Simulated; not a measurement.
# S on Cu (Copper) (100), part 3 of 4

Aim: for Cu (Copper), prepare the clean (100) slab, then compare the adsorption sites of S.

DFT PBE+D3(BJ), scalar-relativistic, plane waves, PAW. Earlier steps stand in the parts before.

## Step 5: S put at a bridge (Cu-Cu) site

File input.yaml:

```yaml
crystal:
  lattice:
    - [5.0393684011, 0.0, 0.0]
    - [0.0, 5.0393684011, 0.0]
    - [0.0, 0.0, 26.1267431386]
  atoms:
    - { symbol: Cu, position: [0.25, 0.25, 0.3253371442] }
    - { symbol: Cu, position: [0.25, 0.75, 0.3253371442] }
    - { symbol: Cu, position: [0.75, 0.25, 0.3253371442] }
    - { symbol: Cu, position: [0.75, 0.75, 0.3253371442] }
    - { symbol: Cu, position: [0.5, 0.5, 0.3935310931] }
    - { symbol: Cu, position: [0.5, 0.0, 0.3935310931] }
    - { symbol: Cu, position: [0.0, 0.5, 0.3935310931] }
    - { symbol: Cu, position: [0.0, 0.0, 0.3935310931] }
    - { symbol: Cu, position: [0.75, 0.75, 0.4624484231] }
    - { symbol: Cu, position: [0.75, 0.25, 0.4624484231] }
    - { symbol: Cu, position: [0.25, 0.75, 0.4624484231] }
    - { symbol: Cu, position: [0.25, 0.25, 0.4624484231] }
    - { symbol: Cu, position: [0.0, 0.0, 0.5313921407] }
    - { symbol: Cu, position: [0.0, 0.5, 0.5313921407] }
    - { symbol: Cu, position: [0.5, 0.0, 0.5313921407] }
    - { symbol: Cu, position: [0.5, 0.5, 0.5313921407] }
    - { symbol: Cu, position: [0.25, 0.25, 0.5990550539] }
    - { symbol: Cu, position: [0.25, 0.75, 0.5990550539] }
    - { symbol: Cu, position: [0.75, 0.25, 0.5990550539] }
    - { symbol: Cu, position: [0.75, 0.75, 0.5990550539] }
    - { symbol: S, position: [0.25, 0.0, 0.6763704693] }
basis:
  ecutwfc: 420
kpoints:
  mp_grid: { grid: [6, 6, 1] }
hamiltonian:
  xc: pbe
  dispersion: d3bj
scf:
  occupations: { method: gaussian, width: 0.1 }
output:
  forces: true
  eigenvalues: true
  write_density: true
  write_potential: true
  elf: true
  volumetric_format: npy
relax:
  adjacent_minimum: "off"
  f_tol: 0.03
  max_steps: 70
  constraints: [{ sites: [0, 1, 2, 3, 4, 5, 6, 7] }]
efield:
  axis: 3
  dipole_correction: true
```

Started as:

```console
> dft run input.yaml --threads 4 --pin off --max-ram 10240MiB --backend cpu --events-out ev --progress --plain --runs-dir out
```

Output:

```text
Warning: RAYON_NUM_THREADS=4 ignored (pool sized by the plan → 4); use --threads N
Engine: dft, x86_64-unknown-linux-gnu
Pseudopotentials: kind: paw
Pseudopotential: Cu, paw, valence charge 19, recommended cutoff 420 eV (normal), Cu.paw
Pseudopotential: S, paw, valence charge 6, recommended cutoff 420 eV (normal), S.paw
Functional definition: PBE
  parameter kappa = 0.804
  parameter beta = 0.06672455060314922
  exchange = pbe_x(kappa = kappa, mu = beta*pi^2/3)
  correlation = pbe_c(beta = beta)
Crystal: 21 atoms, lattice volume = 663.495 Å³
Basis set: ecut = 420 eV, 12987 PW (Γ), exchange–correlation on 72×72×360 points (8 copies of the dense FFT grid, shifted against one another)
Bands: 232, of which v1, the nominal top of the filled ones, is band 193 counted from 1 (192 counted from 0)
Symmetry: 4 space group operations
Space group: Pmm2 (ITA 25), of the structure as read, at distance tolerance 8.7e-5 Å
k-points: 16 of 36
Non-local potential: Cu, projectors of the file, l = 0: 3, l = 1: 2, l = 2: 3, l = 3: 1
Non-local potential: S, projectors of the file, l = 0: 2, l = 1: 2, l = 2: 2
PAW form: soft (Blöchl's): semilocal exchange-correlation on the pseudo side does not see the compensation charge
PAW one-centre angular grid: Cu, 590 points (default); XC on 64 Gauss nodes
PAW one-centre angular grid: S, 110 points (default); XC on 64 Gauss nodes
Initial density: superposition of atomic densities (neutral atoms: chi_scale 0, normalization atom), corrected by the library's trained network
Initial wavefunctions: pseudopotential atomic-orbital guess
Functional: x = pbe(κ = 0.804, μ = 0.2195149727645171), c = pbe(β = 0.06672455060314922)
SCF iter   1: F=—  HF=-133410.648391 eV  |F-HF|=—  |Δ(HF+E_count)|=         —  Δρ=5.62e-3  dr2=2.59e0  ethr=1.77e-3  p=-0.247 e·Å  D=-6.74e-2 V/Å  ΔV_dip=1.76 eV  dr2_dipole=1.39e0  V_vac-E_F(+/−)=6.05/4.29 eV  ⟨swp⟩=7.0  Hψ=15144  notcnv=0  defer=346
efield: sawtooth ramp at fractional position 0.9509 (placed from the atoms, in the widest stretch of the axis that holds none; the zero of the levels goes with the place), width 0.1000; the density the first Hamiltonian is built on has a dipole p = -0.247 e·Å; the dipole correction subtracts the counter field D = -6.74e-2 V/Å, which shifts the + side's vacuum level by +1.76 eV against the − side's; the planar-averaged density in the ramp window peaks in size at 6.0e-5 e/Å³
preconditioner: auto → LDOS  [metal: Δε(μ)=0.030 eV  Ē_g=8.583 eV  σ=0.100 eV  W_gap=0.16  n_scr=148 (ndim 8)  ℏωp=21.7 eV  f_vac=0.586  D(μ)=10.02/eV (n_scr^D=48)  β→1.0]
SCF iter   2: F=—  HF=-133410.610843 eV  |F-HF|=—  |Δ(HF+E_count)|=   3.75e-2  Δρ=2.93e-3  dr2=2.36e-1  ethr=6.71e-4  p=-0.236 e·Å  D=-6.44e-2 V/Å  ΔV_dip=1.68 eV  dr2_dipole=1.18e-1  V_vac-E_F(+/−)=6.13/4.45 eV  ⟨swp⟩=1.1  Hψ=4274  notcnv=0  defer=411
SCF iter   3: F=—  HF=-133410.624407 eV  |F-HF|=—  |Δ(HF+E_count)|=   1.36e-2  Δρ=4.71e-3  dr2=1.50e-1  ethr=6.12e-5  p=-0.225 e·Å  D=-6.14e-2 V/Å  ΔV_dip=1.60 eV  dr2_dipole=3.67e-2  V_vac-E_F(+/−)=6.12/4.51 eV  ⟨swp⟩=2.0  Hψ=5013  notcnv=0  defer=411
SCF iter   4: F=—  HF=-133410.607587 eV  |F-HF|=—  |Δ(HF+E_count)|=   1.68e-2  Δρ=1.51e-3  dr2=9.82e-3  ethr=3.88e-5  p=-0.223 e·Å  D=-6.07e-2 V/Å  ΔV_dip=1.59 eV  dr2_dipole=3.50e-4  V_vac-E_F(+/−)=6.11/4.52 eV  ⟨swp⟩=2.1  Hψ=4996  notcnv=0  defer=411
SCF iter   5: F=—  HF=-133410.606180 eV  |F-HF|=—  |Δ(HF+E_count)|=   1.41e-3  Δρ=3.72e-4  dr2=1.02e-3  ethr=2.54e-6  p=-0.219 e·Å  D=-5.98e-2 V/Å  ΔV_dip=1.56 eV  dr2_dipole=1.21e-4  V_vac-E_F(+/−)=6.10/4.54 eV  ⟨swp⟩=2.9  Hψ=6328  notcnv=0  defer=397
SCF iter   6: F=—  HF=-133410.606219 eV  |F-HF|=—  |Δ(HF+E_count)|=   3.93e-5  Δρ=1.84e-4  dr2=2.51e-4  ethr=2.64e-7  p=-0.218 e·Å  D=-5.94e-2 V/Å  ΔV_dip=1.55 eV  dr2_dipole=1.27e-5  V_vac-E_F(+/−)=6.10/4.55 eV  ⟨swp⟩=2.0  Hψ=5362  notcnv=0  defer=395
SCF iter   7: F=—  HF=-133410.606232 eV  |F-HF|=—  |Δ(HF+E_count)|=   1.24e-5  Δρ=6.69e-5  dr2=5.00e-5  ethr=6.50e-8  p=-0.216 e·Å  D=-5.90e-2 V/Å  ΔV_dip=1.54 eV  dr2_dipole=1.47e-8  V_vac-E_F(+/−)=6.10/4.55 eV  ⟨swp⟩=2.1  Hψ=4961  notcnv=0  defer=395
SCF iter   8: F=-133410.606232 eV  HF=-133410.606234 eV  |F-HF|=1.50e-6  |Δ(HF+E_count)|=   1.91e-6  Δρ=4.77e-5  dr2=1.47e-5  ethr=5.83e-9  p=-0.216 e·Å  D=-5.89e-2 V/Å  ΔV_dip=1.54 eV  dr2_dipole=1.88e-8  V_vac-E_F(+/−)=6.09/4.56 eV  ⟨swp⟩=26.2  Hψ=46062  notcnv=0
SCF 1 converged in 8 iterations: F = -133410.606232 eV  dr2 = 1.47e-5
relax step   1: F+E_penalty+E_count = -133410.60623215 eV  Δ(F+E_penalty+E_count) = +0.000e0 eV  max|allowed force component| = 2.585e0 eV/Å  Δτ_max = 0.0000 Å  (8 SCF iters, dr2 threshold 2.25e-5 eV, accepted)
[... 13 lines left out ...]
relax step   2: F+E_penalty+E_count = -133410.98008436 eV  Δ(F+E_penalty+E_count) = -3.739e-1 eV  max|allowed force component| = 1.307e0 eV/Å  Δτ_max = 0.1916 Å  (7 SCF iters, dr2 threshold 1.00e-4 eV, accepted)
[... 10 lines left out ...]
relax step   3: F+E_penalty+E_count = -133411.06868327 eV  Δ(F+E_penalty+E_count) = -8.860e-2 eV  max|allowed force component| = 4.722e-1 eV/Å  Δτ_max = 0.1561 Å  (7 SCF iters, dr2 threshold 1.00e-4 eV, accepted)
[... 9 lines left out ...]
relax step   4: F+E_penalty+E_count = -133411.07935376 eV  Δ(F+E_penalty+E_count) = -1.067e-2 eV  max|allowed force component| = 3.940e-2 eV/Å  Δτ_max = 0.0362 Å  (6 SCF iters, dr2 threshold 2.91e-5 eV, accepted)
[... 9 lines left out ...]
relax step   5: F+E_penalty+E_count = -133411.07970289 eV  Δ(F+E_penalty+E_count) = -3.491e-4 eV  max|allowed force component| = 8.146e-3 eV/Å  Δτ_max = 0.0051 Å  (6 SCF iters, accepted)
WARN: The output density's exchange-correlation potential varies sharply where the density is thin. Do not read a vacuum level from v_tot or v_xc, or from such a field of the output density. On a cell that repeats whose density bears no net charge and no dipole along the vacuum's axis use v_es (v_loc + v_h of the components); under efield.dipole_correction with no amplitude use v_es + v_field, which holds any external_charges[].barrier, or the levels of the report's work_function block, which leave it out; under a non-zero efield.amplitude the vacuum is tilted and has no level; on a cell that repeats and bears such a dipole with no correction it is tilted too, and efield.dipole_correction with no amplitude gives each side of its ramp a level where efield: is served; in a cell that repeats whose density bears a net charge (total_charge, or a fill off its count) it is curved and has none; of a slab under crystal.periodic whose density bears no net charge use v_es, which has a level on each side, short of where the two are joined; of another it falls or rises all the way out and has none; of a slab beside external_charges read slab_vacuum_level instead, which it has where they leave it neutral. The grid or the basis barely resolves most such structure, and the values can differ between equally converged runs; as a rule a tighter scf.convergence.dr2_threshold does not remove it. Where the density itself ripples (under the LDA too) a higher basis.ecutwfc lessens it. The files hold the spikes' plane waves up to the density's cutoff. Files: v_tot_of_output_density and the like, and their columns of v_z.tsv (output.write_potential); v_xc_of_output_density and the like, and their columns of v_comp_z.tsv (output.write_potential_components). Measured: with its Gaussian average of σ = 0.25 Å subtracted twice, the exchange-correlation potential is over 0.1 eV at 74 of the grid points where the equally averaged density (valence and model cores) is under 1e-3 e/Å³, and 0.237 eV at the most among them, at an averaged density of 1.0e-3 e/Å³. The input density's (outcome.potential() and, of a run that writes arrays, v_tot and v_xc) is over 0.1 eV, so measured, at 258 points of its own thin density, 0.236 eV at the most. See output.write_potential in the manual, Limitations
SCF converged after 6 iterations
Free energy (F): -133411.079703 eV
Harris-Foulkes:  -133411.079703 eV  (|F-HF|=4.83e-8)
Internal energy: -133411.036164 eV  (E = F + TS)
E sigma→0 (E₀):  -133411.057933 eV
Entropy (-TS):   -0.043539 eV (-2.073 meV/atom)
Fermi energy:    3.029394 eV
Dipole field:    D = -0.040956 V/Å  (p = -0.150175 e·Å, saw-weighted, corrected)
Work function:   Φ+ = 5.6214 eV   Φ− = 4.5513 eV
Levels:          The Fermi level and band energies are counted from a zero that moves with the ramp; work functions are not
--- Per-component energies (eV) ---
  E_band       = -12400.250437
  E_kinetic    = 6106.572435
  E_local      = -1068176.011836  (includes V_loc(G=0)·N_el)
  E_nonlocal   = 7842.448931
  E_hartree    = 526650.247061
  E_xc         = -1882.807316
  E_vxc        = -2391.229593  (∫ρ·V_xc dr)
  E_paw        = -33872.044680  (= ΣΔE_a)
  E_vpaw       = -9067.798443  (= ΣTr[D̂ρ^β])
  E_aug_tail   = 0.005226  (compensation charges beyond the density's cutoff)
  E_efield     = 0.003075  (sawtooth field / dipole correction)
  E_vefield    = -14.573375  (∫n·V_field dr)
  E_ewald      = 429930.080102
  E_disp       = -9.529161  (pairwise vdW)
  E_smearing   = -0.043539  (= −TS)
  E_closure    = 0.000000  (closes the sum)
  Σ components = -133411.079703   (vs F -133411.079703, Δ=0.00e0)
--- Forces (eV/Å), atoms counted from 1 ---
  atom   1  Cu     0.00000000    -0.02251935     0.05066459
  atom   2  Cu     0.00000000     0.02251935     0.05066459
  atom   3  Cu     0.00000000    -0.03012588     0.04487810
  atom   4  Cu     0.00000000     0.03012588     0.04487810
  atom   5  Cu    -0.03212167     0.00000000    -0.02720066
  atom   6  Cu     0.00284089     0.00000000    -0.06985659
  atom   7  Cu     0.03212167     0.00000000    -0.02720066
  atom   8  Cu    -0.00284089     0.00000000    -0.06985659
  atom   9  Cu     0.00000000     0.00009687     0.00035243
  atom  10  Cu     0.00000000    -0.00009687     0.00035243
  atom  11  Cu     0.00000000    -0.00048368     0.00096054
  atom  12  Cu     0.00000000     0.00048368     0.00096054
  atom  13  Cu     0.00421833     0.00000000     0.00165400
  atom  14  Cu    -0.00000685     0.00000000    -0.00288615
  atom  15  Cu    -0.00421833     0.00000000     0.00165400
  atom  16  Cu     0.00000685     0.00000000    -0.00288615
  atom  17  Cu     0.00000000     0.00599618     0.00814603
  atom  18  Cu     0.00000000    -0.00599618     0.00814603
  atom  19  Cu     0.00000000    -0.00607831    -0.00325926
  atom  20  Cu     0.00000000     0.00607831    -0.00325926
  atom  21  S      0.00000000     0.00000000    -0.00701952
  max |Σ_I F_I| component: 1.13e-4 eV/Å
--- Band table (eV; the first three rows and the last of 16) ---
  k-point 0: bands = ["-109.6500", "-109.6452", "-109.6436", "-109.6387", "-109.6347", "-109.6285", "-109.6196", "-109.6155", "-109.6155", "-109.6154", "-109.6098", "-109.6092", "-109.5709", "-109.5657", "-109.1585", "-109.1530", "-109.1529", "-109.1473", "-109.1100", "-109.1043", "-67.1195", "-67.0742", "-67.0628", "-67.0602", "-67.0554", "-67.0539", "-67.0512", "-67.0482", "-67.0441", "-67.0369", "-67.0304", "-67.0298", "-67.0212", "-67.0131", "-67.0108", "-67.0041", "-67.0008", "-66.9970", "-66.9903", "-66.9877", "-66.9874", "-66.9866", "-66.9823", "-66.9764", "-66.9749", "-66.9743", "-66.9690", "-66.9689", "-66.9617", "-66.9609", "-66.9542", "-66.9518", "-66.9509", "-66.9498", "-66.9497", "-66.9456", "-66.9335", "-66.9255", "-66.9224", "-66.9140", "-66.9082", "-66.8868", "-66.5876", "-66.5873", "-66.5820", "-66.5817", "-66.5744", "-66.5218", "-66.5214", "-66.5170", "-66.5165", "-66.5094", "-66.5057", "-66.5031", "-66.5003", "-66.4999", "-66.4978", "-66.4951", "-66.4426", "-66.4365", "-9.4162", "-6.2027", "-4.9793", "-3.3119", "-2.1555", "-2.1391", "-2.1285", "-2.1276", "-2.0853", "-1.9589", "-1.9329", "-1.9216", "-1.9036", "-1.8330", "-1.6442", "-1.6234", "-1.4794", "-1.4314", "-1.4189", "-1.4136", "-1.3266", "-1.3263", "-1.3168", "-1.0960", "-0.9948", "-0.9761", "-0.9348", "-0.7218", "-0.6464", "-0.5549", "-0.4956", "-0.3563", "-0.3388", "-0.3285", "-0.2923", "-0.2877", "-0.2835", "-0.2677", "-0.1931", "-0.1758", "-0.1437", "-0.0789", "-0.0564", "-0.0561", "0.0213", "0.0242", "0.0371", "0.0399", "0.0410", "0.0621", "0.0676", "0.0825", "0.1526", "0.2975", "0.3012", "0.3064", "0.3949", "0.4101", "0.4115", "0.4429", "0.4663", "0.5006", "0.5666", "0.5855", "0.6009", "0.6232", "0.6807", "0.7145", "0.7785", "0.8138", "0.8820", "0.8909", "0.9140", "1.0014", "1.0069", "1.0153", "1.0484", "1.0524", "1.0747", "1.1474", "1.1815", "1.2234", "1.2635", "1.2642", "1.2760", "1.2969", "1.3437", "1.3644", "1.3782", "1.3872", "1.3919", "1.3986", "1.4246", "1.4508", "1.4814", "1.4824", "1.4868", "1.5348", "1.5478", "1.5629", "1.5764", "1.5789", "1.5906", "1.6163", "1.7827", "1.8379", "1.9837", "2.2084", "2.5045", "2.5343", "2.6059", "2.6513", "2.8209", "2.8251", "2.9886", "2.9987", "2.9989", "3.8518", "4.1064", "4.7413", "5.2461", "5.3587", "6.4342", "6.4469", "6.8958", "6.9273", "7.4494", "7.5591", "7.6191", "8.1914", "8.2376", "8.5250", "8.6903", "9.0338", "9.0702", "9.4922", "9.4944", "9.9045", "10.3965", "10.6208", "10.6429", "10.6823", "10.8904", "11.0289", "11.2862", "11.3146", "11.4265", "11.5116", "11.6134", "11.7494", "12.0028", "12.1031"]
[... 3 lines left out ...]
--- Relaxed structure (5 steps of the walk, 5 accepted, 0 SCFs on fresh bases) ---
  F+E_penalty+E_count = -133411.07970289 eV   max|allowed force component| = 8.146e-3 eV/Å
  atoms:
    - { symbol: Cu, position: [0.25, 0.25, 0.32533714419999993] }
    - { symbol: Cu, position: [0.25, 0.7500000000000001, 0.32533714419999993] }
    - { symbol: Cu, position: [0.7500000000000001, 0.25, 0.32533714419999993] }
    - { symbol: Cu, position: [0.7500000000000001, 0.7500000000000001, 0.32533714419999993] }
    - { symbol: Cu, position: [0.5, 0.5, 0.39353109309999995] }
    - { symbol: Cu, position: [0.5, 0.0, 0.39353109309999995] }
    - { symbol: Cu, position: [0.0, 0.5, 0.39353109309999995] }
    - { symbol: Cu, position: [0.0, 0.0, 0.39353109309999995] }
    - { symbol: Cu, position: [0.7500000000000001, 0.7504180963957513, 0.46212729077546283] }
    - { symbol: Cu, position: [0.7500000000000001, 0.2495819036042488, 0.46212729077546283] }
    - { symbol: Cu, position: [0.25, 0.7498822356159441, 0.46243316255387495] }
    - { symbol: Cu, position: [0.25, 0.2501177643840559, 0.46243316255387495] }
    - { symbol: Cu, position: [-0.001670692826475433, 0.0, 0.530744447706755] }
    - { symbol: Cu, position: [-0.0013448873366744213, 0.5, 0.5312931141391609] }
    - { symbol: Cu, position: [0.5016706928264754, 0.0, 0.530744447706755] }
    - { symbol: Cu, position: [0.5013448873366744, 0.5, 0.5312931141391609] }
    - { symbol: Cu, position: [0.25, 0.26010143290800786, 0.5994264814696633] }
    - { symbol: Cu, position: [0.25, 0.7398985670919921, 0.5994264814696633] }
    - { symbol: Cu, position: [0.7500000000000001, 0.24953709139659389, 0.6003980084206071] }
    - { symbol: Cu, position: [0.7500000000000001, 0.7504629086034061, 0.6003980084206071] }
    - { symbol: S, position: [0.25, 0.0, 0.6644186065540065] }
```

It took 6.8 min on 4 threads of Intel Xeon at 2.70GHz, shared host; peak memory 3.9 GiB.

Step by step:

| step | energy from step 1 (eV/cell) | largest force component (eV/Å) |
| --- | --- | --- |
| 1 | 0.0000 | 2.5847 |
| 2 | -0.3739 | 1.3072 |
| 3 | -0.4625 | 0.4722 |
| 4 | -0.4731 | 0.0394 |
| 5 | -0.4735 | 0.0081 |

Step 1 is the start.

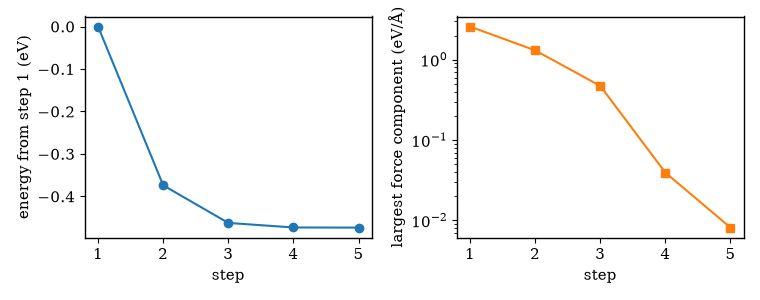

Energy and largest force along the relaxation.

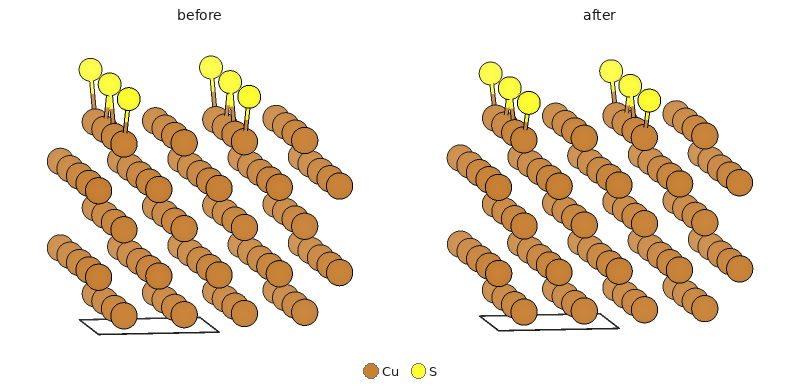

The structure before (left) and after (right) the relaxation, drawn at the same scale.

From the log: work function 5.62 eV (top face), 4.55 eV (bottom face); dipole along +c -0.150 e·Å per cell.

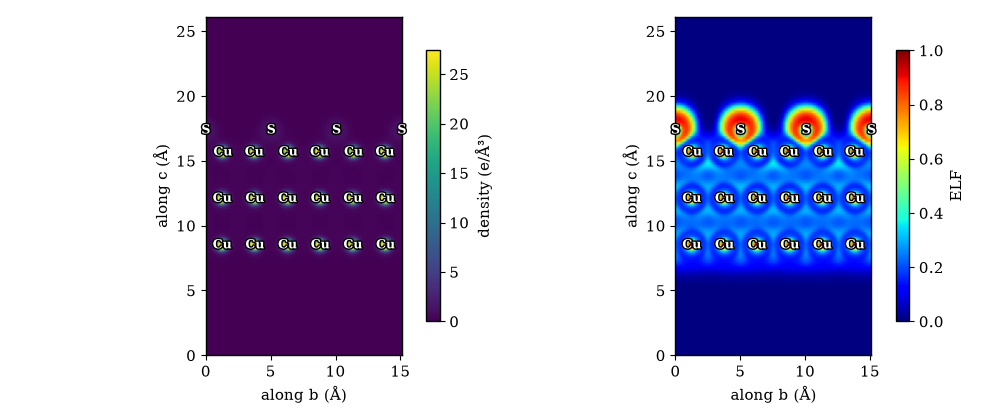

Density (left) and ELF (right) in a lattice plane of the grid's cell (edges 5.04 and 26.13 Å, at 0.250 of the third edge), which holds Cu and S. Only atoms in the plane are labelled; the density scale stops at 27.41 e/Å³. Both are smooth fields of the valence electrons: close to the nuclei they are not physical.

Outside the cores ELF peaks at 0.91 beside S, off the lines to its neighbours, 0.8 Å from S.

(Part 3 of 4 ends here.)
